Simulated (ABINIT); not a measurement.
System: Al₂Au, space group Fm-3m (No. 225).

Input file:
```
# Datasets: one volume each
ndtset 7
getwfk -1
scalecart1 3*0.9795861087
scalecart2 3*0.9864848297
scalecart3 3*0.9932883884
scalecart4 3*1.0000000000
scalecart5 3*1.0066227096
scalecart6 3*1.0131594038
scalecart7 3*1.0196128224

# Pseudopotentials
pp_dirpath "./"
pseudos "Au.GGA_PBE-JTH.xml, Al.GGA_PBE-JTH.xml"

# Structure
acell 3*1.0 Angstrom
rprim
     0.0000000000     3.0000000000     3.0000000000
     3.0000000000     0.0000000000     3.0000000000
     3.0000000000     3.0000000000     0.0000000000
ntypat 2
znucl 79 13
natom 3
typat 1 2 2
xred
     0.0000000000     0.0000000000     0.0000000000
     0.7500000000     0.7500000000     0.7500000000
     0.2500000000     0.2500000000     0.2500000000

# Plane-wave basis
ecut 20.0
pawecutdg 40.0
pawxcdev 0

# k points
kptopt 1
ngkpt 8 8 8
nshiftk 1
shiftk 0.0 0.0 0.0

# Exchange and correlation
ixc 11

# Bands and occupations
nband 13
occopt 3
tsmear 0.05 eV

# SCF cycle
nstep 100
tolvrs 1.0e-9

# Output
iomode 3
prtwf 1
prtden 0
prteig 0
prtebands 0
```

Command:
```bash
abinit run.abi > log 2>&1
```

How it was computed, with ABINIT 10.8.3: plane-wave DFT, no spin polarisation; energies at scaled volumes of the given cell, shape and fractions fixed, counted from the fit's minimum, third-order Birch-Murnaghan fit. Level: PBE.

- k mesh: 8×8×8
- occupations: Fermi–Dirac
- smearing width: 0.05 eV
- potentials: JTH PAW PBE v2.0
- wave cutoff: 544.2 eV
- program settings: ecut fine grid 1088.46 eV

Describe the result: the energy and pressure against volume. The volume takes the values 16.92, 17.28, 17.64, 18.00, 18.36, 18.72, 19.08 Å³/atom.

A third-order Birch–Murnaghan fit gives V0 = 18.52 Å³/atom, B0 = 104 GPa and B′ = 5.0. The energy is 53.53 meV/atom at volume 16.92 Å³/atom and 5.21 meV/atom at 19.08 Å³/atom; the lowest computed point is at volume 18.36 Å³/atom (0.45 meV/atom), and no other minimum shows. The pressure falls from 11.66 GPa at volume 16.92 Å³/atom to −2.95 GPa at 19.08 Å³/atom, and changes sign near 18.51 Å³/atom.

```tsv
volume (Å³/atom)	energy (meV/atom)	pressure (GPa)
16.92	53.53	11.66
17.28	30.81	8.46
17.64	14.88	5.62
18.00	4.97	3.09
18.36	0.45	0.84
18.72	0.69	-1.17
19.08	5.21	-2.95
```

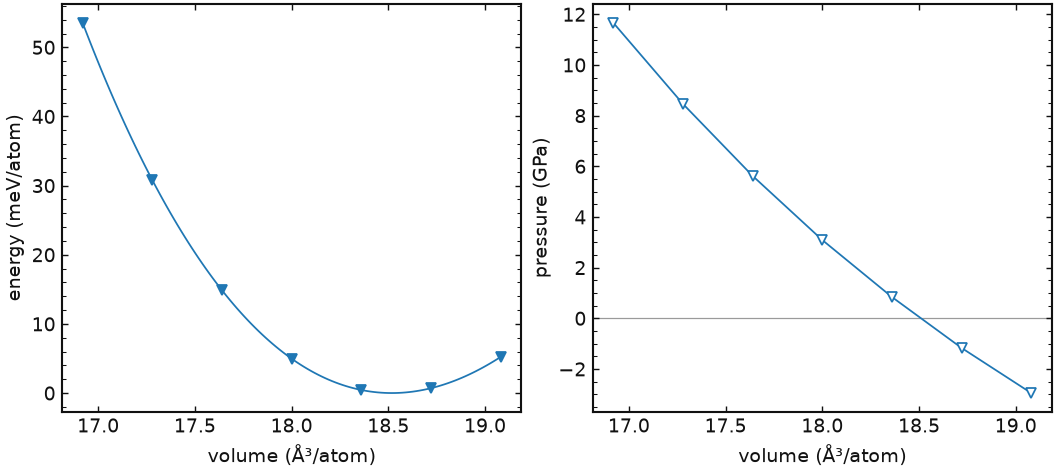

Limits of the calculation: pressures at fixed basis lie under the slope of the energies; spin-orbit coupling left out, heavy elements.

Timing: the PBE equation of state behind this (3 atoms in its input) took 4.2 min (wall time) on one thread of Arm Neoverse V2. The host was shared, so the time is rough.
